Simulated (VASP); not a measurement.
# Counting the atoms in a cell of La₃In

La₃In, cubic, space group Pm3̄m (No. 221); a = 4.970 Å. The picture shows the structure after relaxing cell and atoms with PBEsol in VASP.

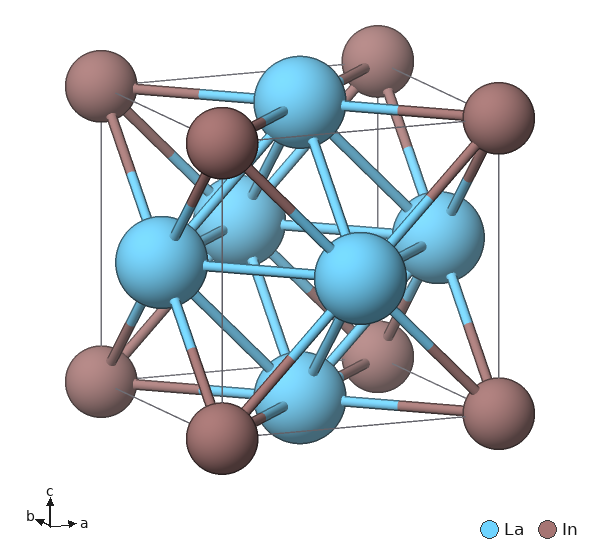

The picture shows more atoms than one cell owns: a corner is shared by eight cells, an edge by four and a face by two. That gives:

```
element        place  drawn  share of each  atoms
     La    on a face      6            1/2      3
     In  at a corner      8            1/8      1
```

So the cell holds 3 La and 1 In, which is one formula unit of La₃In.

Its volume is 122.77 Å³ and the atoms in it weigh 531.53 u, so the density is 531.53 × 1.6605 / 122.77 = 7.19 g/cm³.

The relaxed cell's volume is 6.7 % smaller than the measured one.

Run time: 1.8 min on 2 MPI ranks of AMD EPYC 7R43 (Zen 3), shared host (VASP, cell relaxation, PBEsol, La3In, 4 atoms, k-mesh 4×4×4, cutoff 520 eV).
